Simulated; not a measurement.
# CH2Al (quartet): correlated methods under varied settings at scale of all distances = 1.000

Aim: run CH2Al (quartet) at one geometry under a spread of methods and options, and see what each costs and gives.

Computed with an electronic-structure code, Gaussian basis. Level: the settings change from run to run.

13 further runs of the same task are left out: 10 that didn't finish, 3 set aside as unsound or not needed.

## Step 1: The system

The geometry derives from a PBE0/def2-TZVP stationary point (not a proven minimum). All distances are scaled together.

4 atoms, charge 0, spin multiplicity 4.

Atoms are counted from 1 here; the program's logs count them from 0.

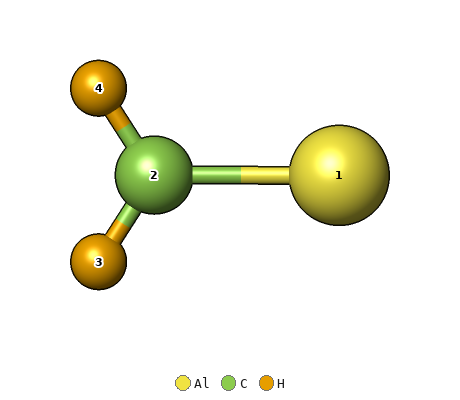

The structure; aluminium yellow, carbon green, hydrogen amber; atoms are numbered from 1 in the order of the file.

As a file:

```xyz
4
charge 0, multiplicity 4
Al    0.00000    0.00000    0.69504
C     0.00000    0.00000   -1.25276
H     0.00000    0.91630   -1.83871
H     0.00000   -0.91630   -1.83871
```

## Step 2: BCCD(T) on ROHF/6-31++G**

in.yaml reads:

```yaml
crystal:
  periodic: [false, false, false]
  atoms:
    - {symbol: Al, position_ang: [0.000000, 0.000000, 0.695038]}
    - {symbol: C, position_ang: [0.000000, 0.000000, -1.252764]}
    - {symbol: H, position_ang: [0.000000, 0.916303, -1.838714]}
    - {symbol: H, position_ang: [0.000000, -0.916304, -1.838714]}
basis:
  gaussian: {orbitals: "6-31++G**", point_charges: [{charge: 1.00, position_ang: [4.970, 0.466, -0.352]}]}
magnetization: {spin_polarized: false, initial_magnetization: 3}
correlation: {method: bccd_t, electrons: valence}
output: {forces: true}
```

Started as:

```bash
dft run in.yaml --threads 1 --pin off --events-out ev --progress --plain --max-ram 2393MiB
```

Log:

```text
Functional definition: HF
  name "HF"
  cite "Fock, Z. Phys. 61, 126 (1930) doi:10.1007/BF01340294"
  parent pbe
  exchange = exact_x
  correlation = 0
466 factors; integrals over basis functions are off by at most 1.0e-3 eV
mean field evaluation 1: about -7639.3488 eV, gradient 1.6e1 eV
mean field evaluation 2: about -7639.4176 eV, gradient 1.6e1 eV
mean field evaluation 4: about -7641.1333 eV, gradient 3.5e0 eV
mean field evaluation 8: about -7641.3486 eV, gradient 6.1e-1 eV
mean field evaluation 16: about -7641.4168 eV, gradient 2.4e-1 eV
mean field evaluation 32: about -7641.4567 eV, gradient 1.3e-2 eV
mean field evaluation 64: about -7641.4533 eV, gradient 3.5e-1 eV
mean field evaluation 96: about -7641.4509 eV, gradient 7.8e-1 eV
mean field evaluation 128: about -7639.3796 eV, gradient 7.9e0 eV
mean field evaluation 160: about -7636.3899 eV, gradient 4.3e0 eV
mean field evaluation 192: about -7641.4566 eV, gradient 1.7e-2 eV
mean field evaluation 224: about -7637.1555 eV, gradient 8.2e-1 eV
mean field evaluation 256: about -7636.6250 eV, gradient 5.4e0 eV
mean field -7641.45667392 eV, -280.8183532012 hartree, gradient 7.7e-6 eV, S^2 3.750000; 6 other end points of the search recorded, 0 dependent functions left out
mean field evaluation 288: about -7641.5534 eV, gradient 7.5e-1 eV
determinant -7641.45667392 eV, -280.8183532012 hartree, with singles and doubles -7646.14013274 eV, -280.9904671381 hartree
determinant -7641.23647681 eV, -280.8102611068 hartree, with singles and doubles -7645.88090209 eV, -280.9809405875 hartree
determinant -7641.45667392 eV, -280.8183532012 hartree, with singles and doubles -7646.15526010 eV, -280.9910230585 hartree
determinant -7641.23647681 eV, -280.8102611068 hartree, with singles and doubles -7645.88908711 eV, -280.9812413815 hartree
mean field evaluation 320: about -7641.3751 eV, gradient 3.5e0 eV
6 core orbitals not correlated: weight in the atoms' cores, before any rotation towards them, 1.000 or more for the frozen orbitals, at most 0.000 for the correlated occupied ones
reference -7641.45667392 eV, -280.8183532012 hartree; 6, 3 occupied and 42, 45 virtual orbitals, 466 factors
second order -3.99860930 eV of doubles, -0.05937568 eV of singles
cycle   1  -4.69432445 eV  change    4.3e-3 eV  update   6.8e-3
cycle   2  -4.69484780 eV  change   -5.2e-4 eV  update   2.3e-3
cycle   3  -4.69383774 eV  change    1.0e-3 eV  update   1.4e-3
cycle   4  -4.69388911 eV  change   -5.1e-5 eV  update   6.7e-4
cycle   5  -4.69417423 eV  change   -2.9e-4 eV  update   2.9e-4
cycle   6  -4.69418293 eV  change   -8.7e-6 eV  update   1.3e-4
cycle   7  -4.69420055 eV  change   -1.8e-5 eV  update   6.6e-5
cycle   8  -4.69420960 eV  change   -9.0e-6 eV  update   5.0e-5
cycle   9  -4.69421234 eV  change   -2.7e-6 eV  update   4.6e-5
cycle  10  -4.69421719 eV  change   -4.9e-6 eV  update   3.9e-5
cycle  11  -4.69421339 eV  change    3.8e-6 eV  update   2.2e-5
cycle  12  -4.69421117 eV  change    2.2e-6 eV  update   8.5e-6
cycle  13  -4.69421048 eV  change    6.9e-7 eV  update   3.5e-6
cycle  14  -4.69421070 eV  change   -2.2e-7 eV  update   1.6e-6
cycle  15  -4.69421077 eV  change   -7.2e-8 eV  update   8.2e-7
cycle  16  -4.69421078 eV  change   -8.8e-9 eV  update   4.6e-7
cycle  17  -4.69421071 eV  change    6.9e-8 eV  update   2.4e-7
cycle  18  -4.69421072 eV  change   -8.0e-9 eV  update   1.2e-7
perturbative correction -0.14499777 eV, -0.0053285696 hartree
the calculation of the forces begins
Total energy: -7646.29588241 eV, -280.9961908330 hartree
Atom 0 at     0.000000     0.000000     0.695038 Å, force    -0.055006    -0.015121     0.337424 eV/Å
Atom 1 at     0.000000     0.000000    -1.252764 Å, force     0.238919     0.010430    -0.282221 eV/Å
Atom 2 at     0.000000     0.916303    -1.838714 Å, force    -0.038940    -0.022020    -0.029409 eV/Å
Atom 3 at     0.000000    -0.916304    -1.838714 Å, force    -0.126071     0.012420    -0.020265 eV/Å
Dipole moment:    -0.193511    -0.043745    -0.082131 e Å
```

Run time: 7 s. Hardware: 1 thread of Intel Xeon 6975P-C, shared host; peak memory 0.27 GiB.

From the report: correlation -4.8392 eV; largest double amplitude 0.03.

## Step 3: MRCISD+Q(relaxed)(5,6)/6-31G

in.yaml, as its differences from that of step 2:

```diff
@@ -8,5 +8,4 @@
 basis:
-  gaussian: {orbitals: "6-31++G**", point_charges: [{charge: 1.00, position_ang: [4.970, 0.466, -0.352]}]}
+  gaussian: {orbitals: 6-31G}
 magnetization: {spin_polarized: false, initial_magnetization: 3}
-correlation: {method: bccd_t, electrons: valence}
-output: {forces: true}
+correlation: {method: fic_mrcisd_q_relaxed, electrons: outside_noble_gas, active_space: {window: {electrons: 5, orbitals: 6}}}
```

Same command.

Log:

```text
Functional definition: HF
  name "HF"
  cite "Fock, Z. Phys. 61, 126 (1930) doi:10.1007/BF01340294"
  parent pbe
  exchange = exact_x
  correlation = 0
329 factors; integrals over basis functions are off by at most 2.7e-4 eV
mean field evaluation 1: about -7639.7898 eV, gradient 1.0e1 eV
mean field evaluation 2: about -7639.7907 eV, gradient 1.0e1 eV
mean field evaluation 4: about -7640.6864 eV, gradient 1.6e0 eV
mean field evaluation 8: about -7640.7333 eV, gradient 1.7e-3 eV
mean field evaluation 16: about -7640.2097 eV, gradient 3.0e-3 eV
mean field evaluation 32: about -7640.4561 eV, gradient 1.4e0 eV
mean field -7640.73327910 eV, -280.7917689318 hartree, gradient 1.8e-6 eV, S^2 3.750000; 6 other end points of the search recorded, 0 dependent functions left out
reference -7640.73327910 eV, -280.7917689318 hartree; 12, 9 occupied and 14, 17 virtual orbitals, 329 factors
state -7641.43418994 eV, -280.8175269303 hartree
contracted CI cycle   1: correlation 0.00000000 eV, 0.0000000000 hartree, residual 1.14e1 eV
contracted CI cycle   2: correlation -2.12322750 eV, -0.0780271716 hartree, residual 2.41e0 eV
contracted CI cycle   3: correlation -2.22918545 eV, -0.0819210543 hartree, residual 8.75e-1 eV
contracted CI cycle   4: correlation -2.24542688 eV, -0.0825179158 hartree, residual 3.10e-1 eV
contracted CI cycle   5: correlation -2.24756379 eV, -0.0825964459 hartree, residual 1.18e-1 eV
contracted CI cycle   6: correlation -2.24786017 eV, -0.0826073376 hartree, residual 4.90e-2 eV
contracted CI cycle   7: correlation -2.24792323 eV, -0.0826096548 hartree, residual 2.03e-2 eV
contracted CI cycle   8: correlation -2.24793343 eV, -0.0826100299 hartree, residual 7.97e-3 eV
contracted CI cycle   9: correlation -2.24793494 eV, -0.0826100853 hartree, residual 2.96e-3 eV
contracted CI cycle  10: correlation -2.24793517 eV, -0.0826100938 hartree, residual 1.07e-3 eV
state -7641.43418994 eV, -280.8175269303 hartree; corrected -7643.78862291 eV, -280.9040507461 hartree
state -7641.27636493 eV, -280.8117269681 hartree
contracted CI cycle   1: correlation 0.00000000 eV, 0.0000000000 hartree, residual 1.13e1 eV
contracted CI cycle   2: correlation -2.18975970 eV, -0.0804721848 hartree, residual 2.51e0 eV
contracted CI cycle   3: correlation -2.33094980 eV, -0.0856608253 hartree, residual 9.04e-1 eV
contracted CI cycle   4: correlation -2.35123492 eV, -0.0864062896 hartree, residual 4.00e-1 eV
contracted CI cycle   5: correlation -2.35578059 eV, -0.0865733400 hartree, residual 1.65e-1 eV
contracted CI cycle   6: correlation -2.35660075 eV, -0.0866034802 hartree, residual 8.00e-2 eV
contracted CI cycle   7: correlation -2.35675315 eV, -0.0866090810 hartree, residual 3.40e-2 eV
contracted CI cycle   8: correlation -2.35677962 eV, -0.0866100534 hartree, residual 1.19e-2 eV
contracted CI cycle   9: correlation -2.35678347 eV, -0.0866101951 hartree, residual 4.53e-3 eV
contracted CI cycle  10: correlation -2.35678404 eV, -0.0866102158 hartree, residual 1.97e-3 eV
contracted CI cycle  11: correlation -2.35678414 eV, -0.0866102198 hartree, residual 1.01e-3 eV
state -7641.27636493 eV, -280.8117269681 hartree; corrected -7643.77872241 eV, -280.9036869091 hartree
state -7641.43418994 eV, -280.8175269303 hartree; corrected -7643.78862291 eV, -280.9040507461 hartree
the orbitals are reached from a further start. From the first start the search ends at -7641.27635945 eV, -280.8117267667 hartree
Total energy: -7643.78862291 eV, -280.9040507461 hartree
```

Wall time 1.5 s (1 thread of Intel Xeon 6975P-C, shared host).

From the report: 28 determinants; active occupations 1.97, 1.00, 1.00, 0.99, 0.02, 0.02.

## Step 4: CCSDT(Q) on ROHF/6-31G

in.yaml, as its differences from that of step 3:

```diff
@@ -10,2 +10,4 @@
 magnetization: {spin_polarized: false, initial_magnetization: 3}
-correlation: {method: fic_mrcisd_q_relaxed, electrons: outside_noble_gas, active_space: {window: {electrons: 5, orbitals: 6}}}
+correlation: {method: ccsdt_q, electrons: outside_noble_gas, diis_vectors: 2}
+accuracy: high
+scf: {lower_state_search: off}
```

Same command.

Log:

```text
Functional definition: HF
  name "HF"
  cite "Fock, Z. Phys. 61, 126 (1930) doi:10.1007/BF01340294"
  parent pbe
  exchange = exact_x
  correlation = 0
these checks for a lower state are left out or cut short: stability, starts, cluster_reference, orbital_swaps, neighbouring_geometries, increment
606 factors; integrals over basis functions are off by at most 3.4e-9 eV
mean field evaluation 1: about -7639.7894 eV, gradient 1.0e1 eV
mean field evaluation 2: about -7639.7906 eV, gradient 1.0e1 eV
mean field evaluation 4: about -7640.6864 eV, gradient 1.6e0 eV
mean field evaluation 8: about -7640.7334 eV, gradient 1.7e-3 eV
mean field evaluation 16: about -7640.7334 eV, gradient 2.4e-8 eV
mean field -7640.73335934 eV, -280.7917718806 hartree, gradient 2.4e-8 eV, S^2 3.750000; 0 other end points of the search recorded, 0 dependent functions left out
6 core orbitals not correlated: weight in the atoms' cores, before any rotation towards them, 1.000 or more for the frozen orbitals, at most 0.000 for the correlated occupied ones
reference -7640.73335934 eV, -280.7917718806 hartree; 6, 3 occupied and 14, 17 virtual orbitals, 606 factors
second order -2.38121395 eV of doubles, -0.03632718 eV of singles
cycle   1  -2.76168235 eV  change   -3.4e-1 eV  update   6.2e-2
cycle   2  -2.99713189 eV  change   -2.4e-1 eV  update   3.1e-2
cycle   3  -3.05713808 eV  change   -6.0e-2 eV  update   1.6e-2
cycle   4  -3.06014689 eV  change   -3.0e-3 eV  update   6.8e-3
cycle   5  -3.05971577 eV  change    4.3e-4 eV  update   3.6e-3
cycle   6  -3.05755419 eV  change    2.2e-3 eV  update   1.5e-3
cycle   7  -3.05570298 eV  change    1.9e-3 eV  update   8.3e-4
cycle   8  -3.05493879 eV  change    7.6e-4 eV  update   4.6e-4
cycle   9  -3.05472632 eV  change    2.1e-4 eV  update   2.4e-4
cycle  10  -3.05458943 eV  change    1.4e-4 eV  update   1.5e-4
cycle  11  -3.05452284 eV  change    6.7e-5 eV  update   8.0e-5
cycle  12  -3.05449691 eV  change    2.6e-5 eV  update   4.7e-5
cycle  13  -3.05447039 eV  change    2.7e-5 eV  update   3.1e-5
cycle  14  -3.05446128 eV  change    9.1e-6 eV  update   1.9e-5
cycle  15  -3.05445816 eV  change    3.1e-6 eV  update   1.2e-5
cycle  16  -3.05445757 eV  change    5.9e-7 eV  update   7.7e-6
cycle  17  -3.05445924 eV  change   -1.7e-6 eV  update   4.4e-6
cycle  18  -3.05446150 eV  change   -2.3e-6 eV  update   2.7e-6
cycle  19  -3.05446321 eV  change   -1.7e-6 eV  update   1.7e-6
cycle  20  -3.05446415 eV  change   -9.5e-7 eV  update   1.0e-6
cycle  21  -3.05446494 eV  change   -7.9e-7 eV  update   7.1e-7
cycle  22  -3.05446536 eV  change   -4.1e-7 eV  update   4.6e-7
cycle  23  -3.05446546 eV  change   -1.1e-7 eV  update   2.9e-7
cycle  24  -3.05446550 eV  change   -3.4e-8 eV  update   1.9e-7
cycle  25  -3.05446545 eV  change    4.6e-8 eV  update   1.1e-7
cycle  26  -3.05446537 eV  change    8.1e-8 eV  update   7.5e-8
cycle  27  -3.05446531 eV  change    6.0e-8 eV  update   4.9e-8
cycle  28  -3.05446530 eV  change    6.5e-9 eV  update   2.9e-8
cycle  29  -3.05446529 eV  change    8.9e-9 eV  update   2.1e-8
cycle  30  -3.05446528 eV  change    1.7e-8 eV  update   1.9e-8
cycle  31  -3.05446527 eV  change    6.7e-9 eV  update   9.4e-9
cycle  32  -3.05446527 eV  change    5.5e-9 eV  update   5.1e-9
cycle  33  -3.05446526 eV  change   6.0e-10 eV  update   2.0e-9
cycle  34  -3.05446526 eV  change   3.1e-10 eV  update  9.6e-10
perturbative correction -0.00458519 eV, -0.0001685028 hartree
Total energy: -7643.79240980 eV, -280.9041899115 hartree
Checks for a lower state left out: stability, starts, cluster_reference, orbital_swaps, neighbouring_geometries, increment
```

It took 2.8 s on 1 thread of Intel Xeon 6975P-C, shared host.

From the report: correlation -3.0591 eV; T1 0.025; largest double amplitude 0.06.

(Continued in part 2 of 2.)
